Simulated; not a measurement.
Single-point calculation of AlAs

System: AlAs (F-43m, 2 atoms in the cell).
Method: DFT LDA, scalar-relativistic, plane waves, PAW, no spin polarisation.

The structure derives from an entry of the Crystallography Open Database. Figures and captions count atoms from 1; the log counts them from 0 in places.

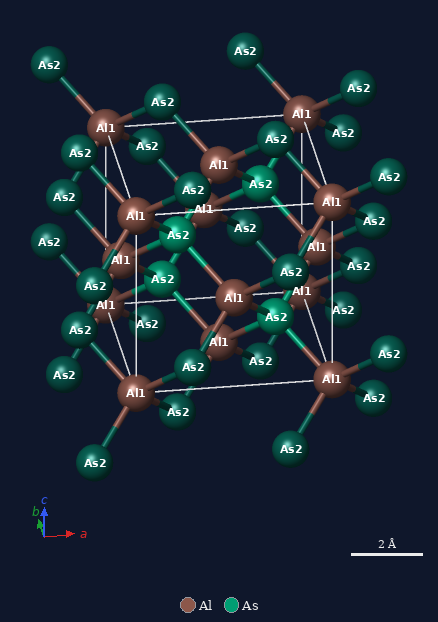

Figure 1. The structure as given in the input (ball-and-stick view of the cell 4 times as large as that of the calculation, set on its symmetry axes, seen at an oblique angle; neighbours outside the cell are drawn fainter; atoms are numbered from 1 in the order of the input).

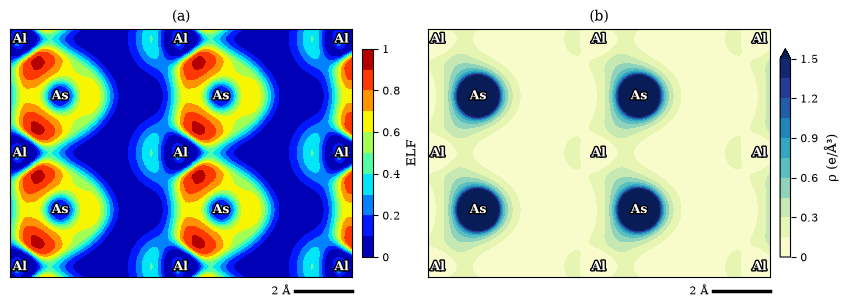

Figure 2. (a) electron localisation function; (b) valence pseudo-density on the (011) plane of the conventional cell. The section cuts through Al and As sites. Away from the nuclei the density in this plane falls to 0.02 e/Å³ at its lowest. Core electrons are frozen (PAW), so the fields are smoothed inside the atomic spheres.

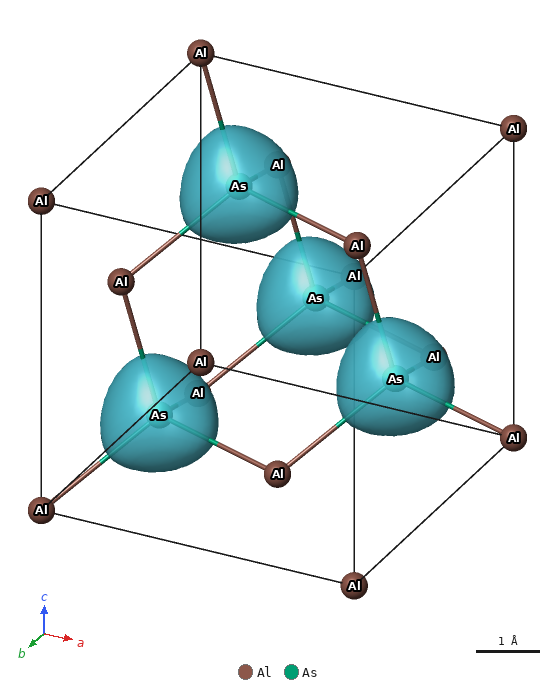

Figure 3. Isosurface of the valence pseudo-density at 0.6 e/Å³ (cyan), seen at an oblique angle. Sticks mark near contacts. The outline is the cell set on symmetry axes. At this value the density breaks into separate islands; it holds about 65 % of the electrons treated as valence. It is pinched off along the Al–As (2.44 Å) contacts. On the grid the lowest density along these lines, outside the cores, is 0.37 e/Å³ (Al–As, 2.44 Å).

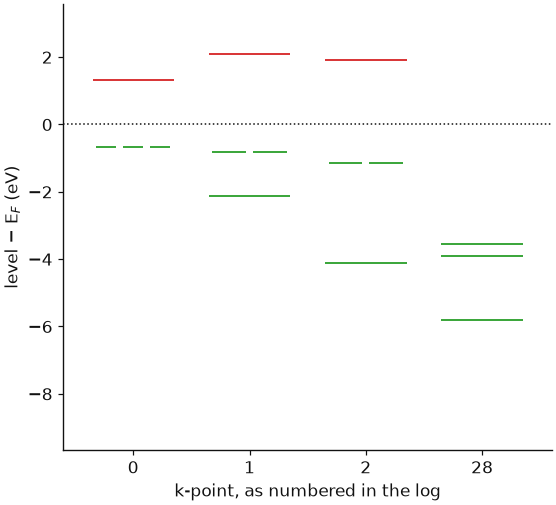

Figure 4. Kohn–Sham levels near the Fermi level (dotted) at the few k-points that the log prints; levels within 0.02 eV of each other stand side by side. Among these points the highest filled and lowest empty levels are 1.98 eV apart; the gap on the full mesh, 1.32 eV, has an edge at a point that isn't printed.

These pictures come from the run below.

## Input file
```yaml
crystal:
  lattice:
    - [0.0, 2.8145445004, 2.8145445004]
    - [2.8145445004, 0.0, 2.8145445004]
    - [2.8145445004, 2.8145445004, 0.0]
  atoms:
    - { symbol: Al, position: [0.0, 0.0, 0.0] }
    - { symbol: As, position: [0.25, 0.25, 0.25] }
basis:
  ecutwfc: 420
kpoints:
  mp_grid: { grid: [8, 8, 8] }
  band_path: { path: [VBM, CBM], npoints: 2 }
hamiltonian:
  xc: lda
scf:
  occupations: { method: gaussian, width: 0.02 }
output:
  forces: true
  stress: true
  eigenvalues: true
  write_density: true
  write_potential: true
  elf: true
  volumetric_format: npy
```

Run as:
```bash
dft run input.yaml --threads 1 --pin off --max-ram 2560MiB --backend cpu --events-out ev --progress --plain --runs-dir out
```

## The program's output
```
Engine: dft, x86_64-unknown-linux-gnu
Pseudopotentials: kind: paw
Pseudopotential: Al, paw, valence charge 3, recommended cutoff 420 eV (normal), Al.paw
Pseudopotential: As, paw, valence charge 15, recommended cutoff 420 eV (normal), As.paw
Functional definition: SPW92
  exchange = slater_x
  correlation = pw_c
Crystal: 2 atoms, lattice volume = 44.592 Å³
Basis set: ecut = 420 eV, 893 PW (Γ)
Bands: 13, of which v1, the nominal top of the filled ones, is band 9 counted from 1 (8 counted from 0)
Symmetry: 24 space group operations
Space group: F-43m (ITA 216), of the structure as read, at distance tolerance 3.5e-5 Å
k-points: 29 of 512 (time reversal used)
Non-local potential: Al, projectors of the file, l = 0: 2, l = 1: 2, l = 2: 1
Non-local potential: As, projectors of the file, l = 0: 2, l = 1: 2, l = 2: 3, l = 3: 1
PAW form: soft (Blöchl's): semilocal exchange-correlation on the pseudo side does not see the compensation charge
PAW frozen core: Al, regenerated for the run's functional, and the local potential with it (the file was generated under x = pbe(κ = 0.804, μ = 0.2195149727645171), c = pbe(β = 0.06672455060314922))
PAW frozen core: As, regenerated for the run's functional, and the local potential with it (the file was generated under x = pbe(κ = 0.804, μ = 0.2195149727645171), c = pbe(β = 0.06672455060314922))
PAW one-centre angular grid: Al, 110 points (default); XC on 64 Gauss nodes
PAW one-centre angular grid: As, 590 points (default); XC on 64 Gauss nodes
Initial density: superposition of atomic densities (neutral atoms: chi_scale 0, normalization atom), corrected by the library's trained network
Initial wavefunctions: pseudopotential atomic-orbital guess
Functional: x = slater, c = lda
SCF iter   1: F=—  HF=-5287.491009 eV  |F-HF|=—  |Δ(HF+E_count)|=         —  Δρ=4.00e-3  dr2=3.78e-3  ethr=1.77e-3  ⟨swp⟩=6.1  Hψ=2363  notcnv=0
preconditioner: auto → none  [insulator: Δε(μ)=1.316 eV  Ē_g=9.948 eV  σ=0.020 eV  W_gap=1.00  n_scr=14 (ndim 8)  ℏωp=15.7 eV  f_vac=0.004  D(μ)=0.00/eV (n_scr^D=0)  ε∞_Penn≈3.5]
SCF iter   2: F=—  HF=-5287.490070 eV  |F-HF|=—  |Δ(HF+E_count)|=   9.39e-4  Δρ=1.99e-3  dr2=8.22e-4  ethr=2.10e-5  ⟨swp⟩=2.2  Hψ=768  notcnv=0
SCF iter   3: F=—  HF=-5287.489967 eV  |F-HF|=—  |Δ(HF+E_count)|=   1.03e-4  Δρ=1.85e-4  dr2=2.10e-5  ethr=4.57e-6  ⟨swp⟩=1.0  Hψ=377  notcnv=0
SCF iter   4: F=—  HF=-5287.489962 eV  |F-HF|=—  |Δ(HF+E_count)|=   4.75e-6  Δρ=2.51e-5  dr2=2.91e-7  ethr=1.17e-7  ⟨swp⟩=2.0  Hψ=467  notcnv=0
iter 5 did not close the SCF: its close was put off for the readings that it lacked (scf_convergence_deferred on its scf_iter line)
SCF iter   5: F=-5287.489962 eV  HF=-5287.489962 eV  |F-HF|=9.91e-8  |Δ(HF+E_count)|=   9.19e-8  Δρ=7.63e-6  dr2=3.00e-8  ethr=1.62e-9  ⟨swp⟩=2.0  Hψ=638  notcnv=0
SCF iter   6: F=-5287.489962 eV  HF=-5287.489962 eV  |F-HF|=1.43e-9  |Δ(HF+E_count)|=   4.29e-8  Δρ=2.62e-6  dr2=2.04e-9  ethr=1.67e-10  ⟨swp⟩=5.0  Hψ=2016  notcnv=0
SCF 1 converged in 6 iterations: F = -5287.489962 eV  dr2 = 2.04e-9
  greatest PAW one-centre occupation: 0.999 electrons in one spin orbital (limit 2), on the As atom at site 1 (counted from 0), in its partial waves of l = 2
NSCF: frozen V_eff on 16 k-points
NSCF: frozen V_eff on 16 k-points
NSCF: frozen V_eff on 16 k-points
NSCF: frozen V_eff on 13 k-points
NSCF: frozen V_eff on 5 k-points
NSCF: frozen V_eff on 11 k-points
NSCF: frozen V_eff on 9 k-points
NSCF: frozen V_eff on 5 k-points
NSCF: frozen V_eff on 11 k-points
NSCF: frozen V_eff on 4 k-points
NSCF: frozen V_eff on 6 k-points
NSCF: frozen V_eff on 4 k-points
NSCF: frozen V_eff on 6 k-points
NSCF: frozen V_eff on 4 k-points
NSCF: frozen V_eff on 6 k-points
NSCF: frozen V_eff on 4 k-points
NSCF: frozen V_eff on 4 k-points
NSCF: frozen V_eff on 2 k-points
NSCF: frozen V_eff on 3 k-points
SCF converged after 6 iterations
Free energy (F): -5287.489962 eV
Harris-Foulkes:  -5287.489962 eV  (|F-HF|=1.43e-9)
Internal energy: -5287.489962 eV  (E = F + TS)
E sigma→0 (E₀):  -5287.489962 eV
Fermi energy:    6.967857 eV
--- Per-component energies (eV) ---
  E_band       = -269.465427
  E_kinetic    = 127.812461
  E_local      = -2109.427970  (includes V_loc(G=0)·N_el)
  E_nonlocal   = -654.074556
  E_hartree    = 1126.716925
  E_xc         = -118.630823
  E_vxc        = -109.351726  (∫ρ·V_xc dr)
  E_paw        = -2197.476744  (= ΣΔE_a)
  E_vpaw       = 222.141585  (= ΣTr[D̂ρ^β])
  E_aug_tail   = 0.000003  (compensation charges beyond the density's cutoff)
  E_ewald      = -1464.540205
  E_core_change = 2.130947  (= ΣΔE_core)
  E_smearing   = -0.000000  (= −TS)
  E_closure    = -0.000000  (closes the sum)
  Σ components = -5287.489962   (vs F -5287.489962, Δ=0.00e0)
--- Forces (eV/Å), atoms counted from 1 ---
  atom   1  Al     0.00000000    -0.00000000     0.00000000
  atom   2  As    -0.00000000     0.00000000     0.00000000
  max |Σ_I F_I| component: 1.70e-16 eV/Å
--- Stress (GPa, compression-positive) ---
       -0.000043      -0.000000      -0.000000
       -0.000000      -0.000043       0.000000
       -0.000000       0.000000      -0.000043
  P = ⅓ Tr σ = -0.0000 GPa (-0.000 kbar)
--- Band table (eV; the first three rows and the last of 29) ---
  k-point 0: bands = ["-28.2150", "-28.2150", "-28.2150", "-28.2034", "-28.2034", "-5.6978", "6.3062", "6.3062", "6.3062", "8.2878", "10.6025", "10.6025", "10.6025"]
  k-point 1: bands = ["-28.2149", "-28.2148", "-28.2148", "-28.2034", "-28.2034", "-5.5427", "4.8471", "6.1435", "6.1435", "9.0572", "10.8867", "10.8867", "10.9905"]
  k-point 2: bands = ["-28.2148", "-28.2145", "-28.2145", "-28.2033", "-28.2033", "-5.1118", "2.8633", "5.8231", "5.8231", "8.8724", "11.2230", "11.2230", "12.7303"]
  k-point 28: bands = ["-28.2146", "-28.2142", "-28.2129", "-28.2036", "-28.2028", "-3.6656", "1.1726", "3.0531", "3.4216", "10.5672", "11.9653", "11.9919", "12.3132"]
```

## Key numbers

- outcome: converged
- space group (tolerance 0.01 Å): F-43m (216)
- electrons treated: 18
- free energy: −5287.4900 eV
- Fermi energy: 6.968 eV
- gap on the k-point mesh: 1.32 eV
- gap on the band path: 1.32 eV
- pressure: 0.00 GPa
- largest force (length of the vector): under 0.001 eV/Å
- hardware: 1 thread of Intel Xeon @ 2.50GHz (Skylake/Cascade Lake), 64 GiB of memory available, shared host
- wall time: 5.6 s
- peak memory: 0.36 GiB
